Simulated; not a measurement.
# Br_N (−1) in a 72-atom cell of AlN (P6_3mc), part 2 of 2

Wanted: the geometry of Br_N at charge −1 in AlN (P6_3mc), and the states that it brings. We take a cell of 72 host atoms with 1 N taken out and 1 Br put in.

Plane-wave PAW DFT, r2SCAN; relaxation and single points of a defect supercell at fixed charge in a uniform background.

So far: Set-up; Geometry, r2SCAN.

### 2. Geometry, r2SCAN (continued)

Level of this step: plane-wave PAW DFT, r2SCAN; relaxation of all atoms of a defect supercell at fixed charge in a uniform background; PAW set soft_1.

Relaxation path:

```csv
step,energy less that of the first step (eV),largest force component (eV/Å)
1,0.0000,12.9279
2,-6.7137,4.4389
3,-9.2762,1.1814
4,-9.9192,0.8580
5,-10.2158,1.1955
6,-10.5464,0.7052
7,-11.6146,1.1842
8,-11.2965,1.8008
9,-11.9705,0.4899
10,-12.0361,0.1898
11,-12.0512,0.1262
12,-12.0075,0.5062
13,-12.0577,0.0300
14,-12.0581,0.0220
15,-12.0585,0.0120
```

Relaxation steps 8, 12 were tried and not accepted.

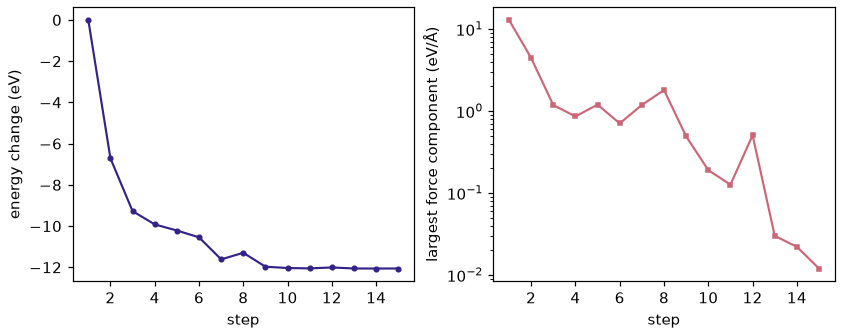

Energy and largest force along the relaxation.

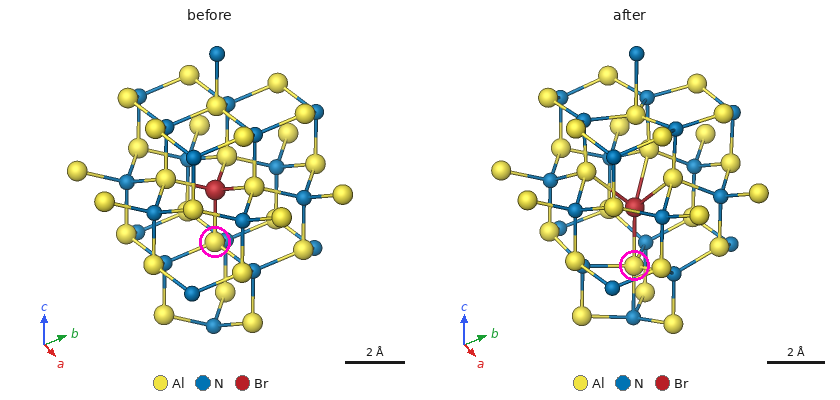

Before and after: the atoms that start within 5 Å of the centre. Al33, which moves most, is ringed if it is among them.

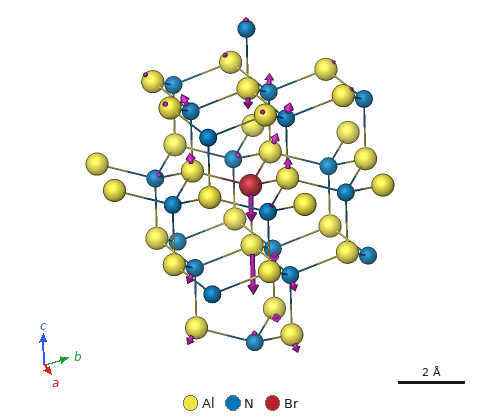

Displacements in the relaxation from the typed sites near the centre, exaggerated, the mean shift taken out; the longest in the cell stands for 1.01 Å.

The atoms that moved most (Å, from the sites as typed, ahead of the random displacement, the mean shift of all atoms taken out):

```
atom      dx      dy      dz  length
Al33  -0.002   0.000  -1.007   1.007
Br35  -0.007   0.000  -0.699   0.699
 N32  -0.011  -0.143   0.286   0.320
 N64   0.108   0.053   0.273   0.298
 N40  -0.106   0.040   0.262   0.285
Al37   0.010  -0.008  -0.284   0.284
Al26   0.059  -0.039   0.270   0.279
Al34   0.032   0.096   0.259   0.278
```

The largest force component ends at 0.0120 eV/Å, within the tolerance of 0.02 eV/Å. The energy fell by 12.06 eV, counted from the randomly displaced start.

Neighbours of Br35 at the end:

| atom | distance (Å) |
| --- | --- |
| Al33 | 2.208 |
| Al58 | 2.357 |
| Al34 | 2.382 |
| Al26 | 2.407 |
| N36 | 2.770 |
| N60 | 2.773 |
| N28 | 2.778 |
| N11 | 3.137 |
| N3 | 3.140 |
| N59 | 3.166 |
| N27 | 3.186 |
| N67 | 3.192 |

### 3. Single point

The relaxed structure is kept and the sampling changed to a 2×2×2 shifted mesh. This run also reports how far each state near the gap is spread, and the spin density at the nuclei.

The sampling is now a 2×2×2 shifted mesh.

File qm1_M1.point/input.yaml:

```yaml
crystal:
  checkpoint: "../qm1_M1.relax.run"
  host: checkpoint
total_charge: -1
basis:
  ecutwfc: 500
  xc_grid: 2
hamiltonian:
  xc: r2scan
  pseudopotentials: { kind: paw, paw: { folder: soft_1 } }
kpoints:
  mp_grid: { grid: [2, 2, 2], shift: [0.5, 0.5, 0.5] }
magnetization:
  spin_polarized: true
  initial_magnetization: 1
  spin_locking: { lock_magnetization: hard }
scf:
  occupations: { method: fermi_dirac, width: 0.01 }
  max_iter: 80
output:
  forces: true
  eigenvalues: true
  charged_corrections:
    epsilon: [4.49, 4.49, 4.72]
    static_epsilon: [8.15, 8.15, 9.65]
    defect_position: [0.555556, 0.444444, 0.440398]
  eigenstates: { localisation: true }
  populations: true
  efg: {}
checkpoint:
  read: "../qm1_M1.relax.run"
  write: "../qm1_M1.point.run"
  compress: false
  write_wavefunctions: false
  write_every: 100000
```

Command:

```
dft run input.yaml --threads 4 --pin off --max-ram 7536MiB --backend cpu --events-out ev --progress --plain --runs-dir out
```

Numbers of over 12 decimals in the logs are rounded to 6 here.

The log of the run:

```text
[...]
crystal.checkpoint: the structure is that of <dir>, a `relax` run, at its step 15: its result, under r2scan at a charge of -1 e; 72 atoms read, 0 with a starting moment; crystal.structure_sha256 for this input is
[...]
Crystal: 72 atoms, lattice volume = 748.907 Å³
Basis set: ecut = 500 eV, 18913 PW (Γ), exchange–correlation on 144×144×150 points (8 copies of the dense FFT grid, shifted against one another)
Bands: 218, of which v1, the nominal top of the filled ones, is band 146 counted from 1 (145 counted from 0)
Symmetry: 1 space group operations
[...]
k-points: 4 of 8 (time reversal used)
[...]
Stability of the state it starts from, as read at its close in the collinear treatment: not read, because the mixer in use, unlike msr1, does not test its closes by its own steps (another_mixer); its run was given moments
Starting moments: Σ|m| = 1 μB on 72 of 72 sites; this step starts from the density that it was given
[...]
SCF iter  11: F=-35811.760754 eV  HF=-35811.760754 eV  |F-HF|=2.55e-10  |Δ(HF+E_count)|=  4.58e-10  Δρ=3.56e-7 (↑3.54e-7 ↓3.56e-7)  dr2=2.45e-9  dr2_τ=2.19e-11  dr2_m=6.18e-11  M=1.000 μB ∫|m|=1.450 μB  ethr=3.04e-12  ⟨swp⟩=3.1  Hψ=3968  notcnv=0
SCF 1 converged in 11 iterations: F = -35811.760754 eV  dr2 = 2.45e-9
[...]
this state was not tested for a lower state beside it, because the mixer in use, unlike msr1, does not test its closes by its own steps (another_mixer; see scf.mixing.algorithm and scf.lower_state_search)
SCF converged after 11 iterations
Magnetization: 1.0000 μB (146.0000 up, 145.0000 down)
Absolute magnetization: 1.4586 μB (∫|ρ↑−ρ↓|, with the PAW one-centre terms)
[...]
Per-site moments (μB) at R_I (Å): [(-0.000108076, 0.778159), (-6.385868081019527e-5, 0.782284), (-0.00245192, 0.782192), [... 69 left out ...]
Free energy (F): -35811.760754 eV
[...]
Internal energy: -35811.760754 eV  (E = F + TS)
E sigma→0 (E₀):  -35811.760754 eV
Fermi energy:    11.674970 (↑ 11.675626, ↓ 11.231515) eV
[...]
--- Forces (eV/Å), atoms counted from 1 ---
  atom   1  Al     0.02708611    -0.03496470    -0.06638254
  atom   2  Al    -0.03691088     0.02942728    -0.01009837
  atom   3  N      0.03540355    -0.01976361     0.08363102
  [... 7 atoms left out ...]
  atom  11  N      0.03506166    -0.03440109     0.02124187
  [... 14 atoms left out ...]
  atom  26  Al     0.07454880     0.01721872     0.00278347
  atom  27  N      0.01639163    -0.04022941     0.00881288
  [... 5 atoms left out ...]
  atom  33  Al     0.02573488    -0.02107457    -0.00127441
  atom  34  Al    -0.08332161     0.02943868    -0.02561869
  atom  35  Br     0.01198435    -0.04760570    -0.08454452
  [... 1 atom left out ...]
  atom  37  Al     0.03762442    -0.00952462     0.02643785
  [... 20 atoms left out ...]
  atom  58  Al     0.05672150    -0.06959672     0.01611851
  atom  59  N      0.06464347    -0.00926264     0.00267146
  [... 13 atoms left out ...]
  max |Σ_I F_I| component: 3.42e-2 eV/Å
--- PAW observables at the nuclei: V_zz in 10²¹ V/m², potentials from the cell's mean, atoms counted from 1 ---
  [... 4 lines on atoms farther from the defect left out ...]
  atom   3  N  V_zz =    +0.874674   η = 0.1745   by run symmetry: allowed
            electrostatic potential = -516.802029 V   contact ρ = 1411.164149 e/Å³   contact ρ_s (e/Å³): all electrons -0.008915, valence -0.012516
  [... 14 lines on atoms farther from the defect left out ...]
  atom  11  N  V_zz =    +0.847221   η = 0.3227   by run symmetry: allowed
[...]
atom  26  Al V_zz =    +2.691373   η = 0.8152   by run symmetry: allowed
[...]
atom  27  N  V_zz =    +0.798186   η = 0.2896   by run symmetry: allowed
[...]
atom  33  Al V_zz =    +0.158177   η = 0.4968   by run symmetry: allowed
[...]
atom  34  Al V_zz =    +2.849757   η = 0.6138   by run symmetry: allowed
[...]
atom  35  Br V_zz =    -5.700703   η = 0.7842   by run symmetry: allowed
[...]
atom  37  Al V_zz =    +1.216083   η = 0.2641   by run symmetry: allowed
[...]
atom  58  Al V_zz =    +2.773022   η = 0.4250   by run symmetry: allowed
[...]
atom  59  N  V_zz =    +0.697189   η = 0.6382   by run symmetry: allowed
[...]
F Makov-Payne    = n/a  (the rows are of the electrons' constant alone; dft place-levels tells what screens the charge)
[...]
--- Band table (eV; the first three rows and the last of 8) ---
[...]
[... further k-points left out ...]
--- Löwdin populations: 72 sites ---
  site symbol       q [e]    m [muB]
     0     Al      1.8849    -0.0002
     1     Al      1.8889    -0.0000
     2      N      6.0534    -0.0031
  [... 7 atoms left out ...]
    10      N      6.0513    -0.0018
  [... 14 atoms left out ...]
    25     Al      2.2041     0.1530
    26      N      6.0626     0.0174
  [... 5 atoms left out ...]
    32     Al      2.0237    -0.0030
    33     Al      2.1966     0.1405
    34     Br      6.7694     0.0422
  [... 1 atom left out ...]
    36     Al      2.1068    -0.0192
  [... 20 atoms left out ...]
    57     Al      2.2076     0.2436
    58      N      6.0569     0.0186
  [... 13 atoms left out ...]
  spilling = 0.009373 (of n_electrons = 291.000000)
```

The job ended after 3.4 min (4 threads of Arm Neoverse V2, shared host; peak memory 4.6 GiB).

Under r2SCAN at a 2×2×2 shifted mesh the largest force component on this structure is 0.08 eV/Å.

States next to the filling edge at the first k-point, on the run's own zero (eigenstates.tsv). The participation number counts the atoms that a state is spread over, of 72; bands count from 0.

| spin | band | energy (eV) | occupation | participation | largest share on | share |
| --- | --- | --- | --- | --- | --- | --- |
| down | 139 | 6.745 | 1.00 | 33.0 | N39 | 0.09 |
| down | 140 | 6.778 | 1.00 | 38.4 | N51 | 0.06 |
| down | 141 | 6.957 | 1.00 | 13.7 | N28 | 0.23 |
| down | 142 | 7.077 | 1.00 | 10.4 | N36 | 0.27 |
| down | 143 | 7.095 | 1.00 | 15.4 | N60 | 0.21 |
| down | 144 | 10.272 | 1.00 | 11.5 | Al37 | 0.16 |
| down | 145 | 12.194 | 0.00 | 17.0 | Al58 | 0.14 |
| down | 146 | 12.548 | 0.00 | 17.5 | Al26 | 0.12 |
| down | 147 | 13.129 | 0.00 | 60.8 | Al53 | 0.04 |
| down | 148 | 13.206 | 0.00 | 64.3 | Al1 | 0.03 |
| down | 149 | 13.309 | 0.00 | 66.3 | N48 | 0.02 |
| up | 140 | 6.769 | 1.00 | 37.7 | N51 | 0.06 |
| up | 141 | 6.937 | 1.00 | 13.3 | N28 | 0.23 |
| up | 142 | 7.051 | 1.00 | 10.2 | N36 | 0.28 |
| up | 143 | 7.085 | 1.00 | 13.0 | N60 | 0.24 |
| up | 144 | 9.990 | 1.00 | 12.3 | Br35 | 0.13 |
| up | 145 | 11.180 | 1.00 | 13.6 | Al58 | 0.14 |
| up | 146 | 12.178 | 0.00 | 16.7 | Al26 | 0.13 |
| up | 147 | 13.052 | 0.00 | 61.3 | Al53 | 0.04 |
| up | 148 | 13.178 | 0.00 | 64.5 | Al1 | 0.03 |
| up | 149 | 13.283 | 0.00 | 65.4 | N27 | 0.02 |
| up | 150 | 13.405 | 0.00 | 61.6 | Al49 | 0.03 |

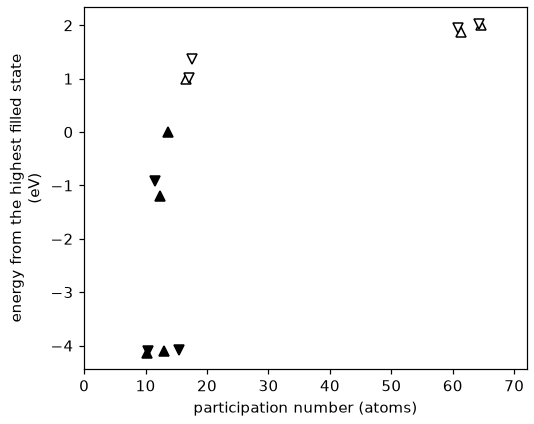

States next to the filling edge at the first k-point: energy against spread. Filled marks are occupied, open marks empty; triangles up and down are the spins.

Under r2SCAN at the first k-point of a 2×2×2 shifted mesh, the highest filled state is spin up, spread over 14 of 72 atoms, and the lowest empty one, 1.00 eV above it, is spin up, spread over 17 of 72 atoms.

Löwdin populations of the atoms near the centre, and their excess over far atoms of the same element, which can also hold differences between inequivalent host sites (the log counts sites from 0):

```
atom  distance from the centre (Å)  electrons  excess
Br35                          0.70      6.769       -
Al58                          1.97      2.208   0.340
Al34                          2.00      2.197   0.329
Al26                          2.02      2.204   0.337
Al37                          2.79      2.107   0.240
Al33                          2.91      2.024   0.157
 N11                          3.05      6.051  -0.030
  N3                          3.05      6.053  -0.028
```

The atoms' spheres hold 0.29 of the 1 μB, none over 0.04 μB.

Contact couplings A = (2/3) μ0 ge μB gN μN ρs / (2S h), for each element's most abundant magnetic isotope:

```
atom  isotope  distance from the centre (Å)  contact spin density (e/Å³)  A (MHz)
Al26     27Al                          2.02                         1.30    223.7
Al34     27Al                          2.00                        0.903    156.0
Al58     27Al                          1.97                        0.566     97.7
Al37     27Al                          2.79                       -0.332    -57.3
Br35     79Br                          0.70                        0.182     30.3
Al53     27Al                          6.21                        0.138     23.8
Al13     27Al                          4.45                        0.106     18.3
Al61     27Al                          4.45                        0.100     17.4
 N64      14N                          3.36                        0.317     15.2
 N43      14N                          3.13                        0.314     15.0
```

From the caveats of place-levels on the r2SCAN run of this state at a 2×2×2 shifted mesh, each cut to its opening words:

- charge −1 (1 μB): it parts from the run at its places by a charge that spreads by about 1.6 Å along one vector (1.4 Å or more is wide), by its potential at epsilon [4.49, 4.49, [...]
- charge −1 (1 μB): its displacements don't fall off away from the defect: farther atoms stand 0.069 Å off the host's places
- charge −1 (1 μB): flagged: stability check not made

### 4. Outcome

```json
{"charge": "−1", "total moment": "1.00 μB, locked in the input", "energy gained in the first finished relaxation of this state as set up": "12.06 eV, from the randomly displaced start", "largest displacement from the ideal sites": "1.01 Å", "neighbours of Br35": "Al 2.21, Al 2.36, Al 2.38, Al 2.41, N 2.77, N 2.77, N 2.78 Å", "move of Br35 off its site": "0.70 Å", "highest filled state at the first k-point": "spin up, spread over 14 of 72 atoms", "lowest empty state at the first k-point": "1.00 eV above it, spin up, spread over 17 of 72 atoms", "largest contact hyperfine coupling": "224 MHz (27Al, Al26)"}
```

**Reading.** At charge −1 the cell relaxes by 12.06 eV from its start (a figure that depends in part on that start) in its first finished relaxation; after the last one (r2SCAN) atoms stand up to 1.01 Å from the ideal sites; at the first k-point the highest filled state is spread over 14 of 72 atoms and the lowest empty one lies 1.00 eV above it. place-levels (r2SCAN) holds charge −1 at 1 μB, and puts (0/−1) at 5.25 eV above the valence top, with a gap of 4.88 eV. The energy fell by 12.058 eV from the randomly displaced start; against the sites as typed, Al33 ends farthest off, by 1.01 Å, once the mean shift is taken out. Br35 ends 0.70 Å from where it was put, so the defect's name tells the start alone. Against a neutral run at the same places, place-levels reads the difference in charge as wide (1.64 Å where it is widest against the cell, wide from 1.40 Å); the carrier so read can be that of either run. What this leaves open: r2SCAN makes the gap too small and tends to spread out bound carriers.

[Logs are printed without paths, hosts, clocks, repeated set-up lines and the standing remarks that a program may print on its own settings, such as how far it seeks lower states.]

[Hosts, paths, dates, database ids (printed as entryN), source tags and the programs' standing remarks are cut or masked in the printed files.]

[A defect's name tells the site on which it was built; relaxed atoms can leave that site.]

[For some hosts the program warned that the k-mesh of the response run may be too coarse for force constants and the static dielectric constant; such warnings are not shown here.]
